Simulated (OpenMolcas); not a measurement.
## Property calculation of B$_{2}$H$_{7}$ (charge −1) (part 1 of 2)

B$_{2}$H$_{7}$, charge −1, computed with N12/6-311++G(2d,2p), UKS, PCM solvent water (OpenMolcas 26.06).

The geometry comes from this level: GFN2-xTB.

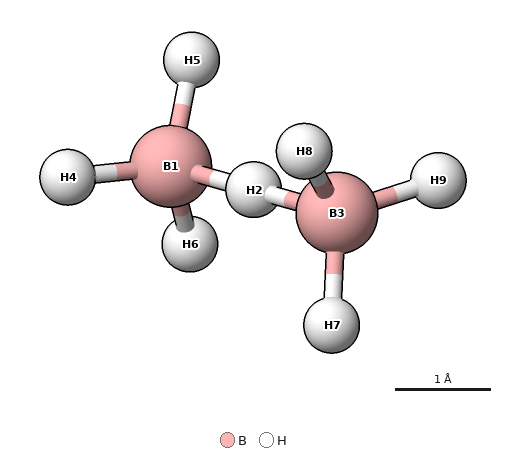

Fig. 1: The structure as given in the input (ball-and-stick view, seen at a tilt; atoms are numbered from 1 in the order of the input). Bond lengths as drawn: B–H 1.20 to 1.32 Å.

### The input
```
* B2H7 Kohn-Sham DFT

&GATEWAY
  BasLib
  $CurrDir
  BasisSet
  B.6-311ppG2d2p....
  B1 0.998980 0.432440 -0.745020 angstrom
  B3 -0.997930 -0.431900 0.744300 angstrom
  End of Basis
  BasisSet
  H.6-311ppG2d2p....
  H2 -0.001410 0.003060 0.001110 angstrom
  H4 0.693930 1.535020 -1.106020 angstrom
  H5 1.967190 0.430160 -0.036430 angstrom
  H6 1.091060 -0.342710 -1.656210 angstrom
  H7 -1.902880 -0.657850 -0.011110 angstrom
  H8 -1.250220 0.453020 1.515040 angstrom
  H9 -0.598710 -1.421240 1.294350 angstrom
  End of Basis
  RF-Input
  PCM-Model
  Solvent=water
  End of RF-Input

&SEWARD

&SCF
  UHF
  Charge
  -1
  KSDFT
  2
  1.0 GGA_X_N12
  1.0 GGA_C_N12
  Scramble
  0.3
  PrOrbitals
  1 1
```

Machine: 1 thread of Arm Neoverse V2, 24 GiB of memory available, shared host.

Launch command:
```bash
export MOLCAS_MEM=1860
pymolcas job.input > job.log
```

### What the program printed
```
--- Start Module: gateway ---

                                              &GATEWAY

                       available to each process: 1.9 GB of memory, 1 thread

 Basis Set     1 Label: B.6-311PPG2D2P....
 Basis set is read from library:.
 basistype.tbl is not found

 Basis Set     2 Label: H.6-311PPG2D2P....
 Basis set is read from library:.
 basistype.tbl is not found

++    Symmetry information:
      ---------------------

                    Character Table for C1

                             E
                    a        1  x, y, xy, Rz, z, xz, Ry, yz, Rx, I
--

++    Basis set information:
      ----------------------

      Basis set label: B.6-311PPG2D2P.........

      Electronic valence basis set:
      ------------------
      Associated Effective Charge   5.000000 au
      Associated Actual Charge      5.000000 au
      Nuclear Model: Point charge

      Shell  nPrim  nBasis  Cartesian Spherical Contaminant
         s      12       5        X
         p       6       4        X
         d       2       2                 X

      Basis set label: H.6-311PPG2D2P.........

      Electronic valence basis set:
      ------------------
      Associated Effective Charge   1.000000 au
      Associated Actual Charge      1.000000 au
      Nuclear Model: Point charge

      Shell  nPrim  nBasis  Cartesian Spherical Contaminant
         s       6       4        X
         p       2       2        X
--

++    Molecular structure info:
      -------------------------

                    ************************************************
                    **** Cartesian Coordinates / bohr, angstrom ****
                    ************************************************

     Center  Label                x              y              z                     x              y              z
        1      B1               1.887799       0.817193      -1.407884              0.998980       0.432440      -0.745020
        2      B3              -1.885814      -0.816173       1.406523             -0.997930      -0.431900       0.744300
        3      H2              -0.002665       0.005783       0.002098             -0.001410       0.003060       0.001110
        4      H4               1.311338       2.900767      -2.090075              0.693930       1.535020      -1.106020
        5      H5               3.717450       0.812885      -0.068843              1.967190       0.430160      -0.036430
        6      H6               2.061805      -0.647628      -3.129783              1.091060      -0.342710      -1.656210
        7      H7              -3.595922      -1.243156      -0.020995             -1.902880      -0.657850      -0.011110
        8      H8              -2.362573       0.856084       2.863011             -1.250220       0.453020       1.515040
        9      H9              -1.131398      -2.685754       2.445967             -0.598710      -1.421240       1.294350

                    ***************************************
                    *    InterNuclear Distances / bohr    *
                    ***************************************

               1 B1            2 B3            3 H2            4 H4            5 H5            6 H6
    1 B1       0.000000
    2 B3       4.982863        0.000000
    3 H2       2.494050        2.488830        0.000000
    4 H4       2.266930        6.021929        3.805880        0.000000
    5 H5       2.267306        6.018896        3.807322        3.772799        0.000000
    6 H6       2.267359        6.015827        3.807579        3.772970        3.774072        0.000000
    7 H7       6.019941        2.268169        3.804193        6.747918        7.597040        6.482985
    8 H8       6.025588        2.268281        3.804866        6.497031        6.750135        7.599332
    9 H9       6.019830        2.268242        3.806693        7.599464        6.486607        6.740882

               7 H7            8 H8            9 H9
    7 H7       0.000000
    8 H8       3.774314        0.000000
    9 H9       3.773708        3.772842        0.000000

                    *******************************************
                    *    InterNuclear Distances / angstrom    *
                    *******************************************

               1 B1            2 B3            3 H2            4 H4            5 H5            6 H6
    1 B1       0.000000
    2 B3       2.636818        0.000000
    3 H2       1.319794        1.317032        0.000000
    4 H4       1.199608        3.186667        2.013985        0.000000
    5 H5       1.199806        3.185063        2.014748        1.996479        0.000000
    6 H6       1.199835        3.183439        2.014884        1.996570        1.997153        0.000000
    7 H7       3.185616        1.200263        2.013092        3.570844        4.020180        3.430648
    8 H8       3.188604        1.200322        2.013448        3.438081        3.572017        4.021393
    9 H9       3.185557        1.200302        2.014415        4.021463        3.432565        3.567121

               7 H7            8 H8            9 H9
    7 H7       0.000000
    8 H8       1.997281        0.000000
    9 H9       1.996960        1.996502        0.000000

                    **************************************
                    *    Valence Bond Angles / degree    *
                    **************************************
                          Atom centers                 Phi
                      3 H2       1 B1       4 H4       106.05
                      3 H2       1 B1       5 H5       106.09
                      3 H2       1 B1       6 H6       106.10
                      4 H4       1 B1       5 H5       112.62
                      4 H4       1 B1       6 H6       112.63
                      5 H5       1 B1       6 H6       112.67
                      3 H2       2 B3       7 H7       106.11
                      3 H2       2 B3       8 H8       106.13
                      3 H2       2 B3       9 H9       106.21
                      7 H7       2 B3       8 H8       112.61
                      7 H7       2 B3       9 H9       112.58
                      8 H8       2 B3       9 H9       112.54
                      1 B1       3 H2       2 B3       179.70

           ***************************************************************
           *              Valence Dihedral Angles / degree               *
           ***************************************************************
                    Atom centers                       Phi1     Phi2     Theta
           2 B3       3 H2       1 B1       4 H4        179.70   106.05   155.49
           2 B3       3 H2       1 B1       5 H5        179.70   106.09   -84.54
           2 B3       3 H2       1 B1       6 H6        179.70   106.10    35.50
           1 B1       3 H2       2 B3       7 H7        179.70   106.11   -83.52
           1 B1       3 H2       2 B3       8 H8        179.70   106.13   156.47
           1 B1       3 H2       2 B3       9 H9        179.70   106.21    36.49
--

            Nuclear Potential Energy             31.71153973 au

--- Stop Module: gateway /rc=_RC_ALL_IS_WELL_ ---

--- Start Module: seward ---

                                              &SEWARD

                       available to each process: 1.9 GB of memory, 1 thread

               SEWARD will generate:
                  Multipole Moment integrals up to order  2
                  Kinetic Energy integrals
                  Nuclear Attraction integrals (point charge)
                  One-Electron Hamiltonian integrals
                  Velocity integrals
                  Reaction Field integrals (PCM)
                  Orbital angular momentum around (  0.0007   0.0004  -0.0005 )
                  Velocity quadrupole around (  0.0007   0.0004  -0.0005 )
                  Two-Electron Repulsion integrals

                   Integrals are discarded if absolute value <: 1.00E-14
                   Integral cutoff threshold is set to       <: 1.00E-16

            Nuclear Potential Energy             31.71153973 au

      Basis set specifications :
      Symmetry species         a
      Basis functions          124

--- Stop Module: seward /rc=_RC_ALL_IS_WELL_ ---
--- Module seward spent 5 seconds ---

--- Start Module: scf ---

                                                &SCF

                       available to each process: 1.9 GB of memory, 1 thread

++    Input section:
      --------------

      Header of the integral files:

      Cartesian coordinates in angstrom:
      -----------------------------------------------------
      No.  Label        X            Y            Z
      -----------------------------------------------------
       1   B1         0.99898000   0.43244000  -0.74502000
       2   B3        -0.99793000  -0.43190000   0.74430000
       3   H2        -0.00141000   0.00306000   0.00111000
       4   H4         0.69393000   1.53502000  -1.10602000
       5   H5         1.96719000   0.43016000  -0.03643000
       6   H6         1.09106000  -0.34271000  -1.65621000
       7   H7        -1.90288000  -0.65785000  -0.01111000
       8   H8        -1.25022000   0.45302000   1.51504000
       9   H9        -0.59871000  -1.42124000   1.29435000
      -----------------------------------------------------
      Nuclear repulsion energy =   31.71153973
--

++    Orbital specifications:
      -----------------------

      Symmetry species               1
                                     a
      Frozen orbitals                0
      Start temperature = 0.500
      End temperature   = 0.010
      Temperature Factor= 0.460
      Deleted orbitals               0
      Total number of orbitals     124
      Number of basis functions    124
--

      Molecular charge                          -1.000

      Polarizable Continuum Model (PCM) activated
      Solvent: water
      Version: Dielectric
      Average area for surface element on the cavity boundary: 0.4000 angstrom^2
      Minimum radius for added spheres: 0.2000 angstrom
      Calculation type: equilibrium

      Numerical integration parameters
      --------------------------------
      Radial quadrature type:                         MHL
      Size of radial grid:                            75
      Lebedev angular grid:                           29
      Angular grid pruned with the crowding factor:  3.00E+00
                                 and fading factor:  6.00E+00
      Screening threshold for integral computation:   1.00E-11
      Radial quadrature accuracy:                     1.00E-25
      Maximum batch size:                             128
      AO values are stored on disk
      The same grid will be used for all iterations.

      DFT functional specifications
      -----------------------------
      Using Libxc version: 6.2.2
      Please cite the following reference:
      S. Lehtola, C. Steigemann, M. J.T. Oliveira, and M. A.L. Marques.,  SoftwareX 7, 1–5 (2018) doi:10.1016/j.softx.2017.11.002

      * Minnesota N12 exchange functional
      * Minnesota N12 correlation functional

++    Optimization specifications:
      ----------------------------

      SCF Algorithm: Conventional USCF
      D(i)-D(i-1) density differences are used
      Number of density matrices in core                 5
      Maximum number of NDDO SCF iterations            400
      Maximum number of HF SCF iterations              400
      Threshold for SCF energy change             1.00E-09
      Threshold for density matrix                1.00E-04
      Threshold for Fock matrix                   1.50E-04
      Threshold for linear dependence             1.00E-09
      Threshold at which DIIS is turned on        1.50E-01
      Maximum depth in the DIIS procedure                5
      Maximum depth in the BFGS Hessian update          30
      Threshold at which QNR/C2DIIS is turned on  7.50E-02
      Threshold for Norm(delta) (QNR/C2DIIS)      1.00E-03
      All orbitals punched on: UHFORB
--

      Input vectors read from INPORB
      Orbital file label: *Guess orbitals
      Start orbitals are scrambled in order to introduce symmetry breaking

++ Convergence information
                               UHF [...]      iterations: Energy and convergence statistics

Iter     Tot. [...]      One-elec.       Two-elec.     Energy      Max Dij or  Max Fij      DNorm      TNorm      AccCon     Time
         Energy          Energy          Energy        Change      Delta Norm                                                in Sec.
   1   -50.552269843   -81.920296965    29.401550957   0.00E+00    2.20E-01*   2.06E+00*    6.29E+01   3.53E+01   None         2.
   2   -38.801179267   -58.076868817    17.309213385   1.18E+01*   1.00E-01*   6.85E-01*    4.33E+03   2.55E+01   EDIIS        2.
   3   -52.295723341   -77.735731945    23.473532439  -1.35E+01*   1.93E-01*   1.21E-01*    1.87E+03   3.09E+01   EDIIS        2.
   4   -53.378332393   -89.533878233    34.189069675  -1.08E+00*   3.89E-01*   1.70E-01*    1.92E+03   3.85E+01   EDIIS        2.
   5   -53.243142544   -78.469465404    23.259846695   1.35E-01*   5.87E-02*   9.48E-02*    8.37E+01   3.08E+01   EDIIS        2.
   6   -54.004149782   -84.448996690    28.478370743  -7.61E-01*   3.28E-02*   1.49E-02*    3.89E+01   3.48E+01   EDIIS        2.
   7   -54.005023890   -85.133648947    29.162148893  -8.74E-04*   1.05E-02*   8.60E-03*    3.33E-01   3.53E+01   EDIIS        2.

       Fermi aufbau procedure completed!
      nOcc(alpha)=    9
      nOcc(beta) =    9

   8   -54.007610039   -84.695602128    28.721515924  -2.59E-03*   2.69E-03*   2.17E-03*    1.19E-01   3.50E+01   c2DIIS       2.
   9   -54.007720431   -84.785373922    28.811177326  -1.10E-04*   8.83E-03*   3.33E-04*    2.27E-02   3.50E+01   QNRc2DIIS    2.
  10   -54.007720329   -84.758709092    28.784512598   1.02E-07*   4.32E-03*   3.05E-04*    1.17E-02   3.50E+01   QNRc2DIIS    2.
  11   -54.007724715   -84.772090762    28.797889882  -4.39E-06*   5.53E-04    4.77E-05     4.70E-03   3.50E+01   QNRc2DIIS    2.
  12   -54.007724758   -84.772552774    28.798351851  -4.25E-08*   1.48E-04    1.67E-05     6.50E-04   3.50E+01   QNRc2DIIS    2.
  13   -54.007724764   -84.772302751    28.798101822  -5.91E-09*   1.14E-05    1.27E-06     1.44E-04   3.50E+01   QNRc2DIIS    2.
  14   -54.007724764   -84.772314424    28.798113496  -2.16E-11    2.28E-06    2.81E-07     1.31E-05   3.50E+01   QNRc2DIIS    2.

       Convergence after  14 Iterations
--
```

The OpenMolcas run behind this (9 atoms in its input) took 35 s on one thread of Arm Neoverse V2. The machine was shared with other jobs.
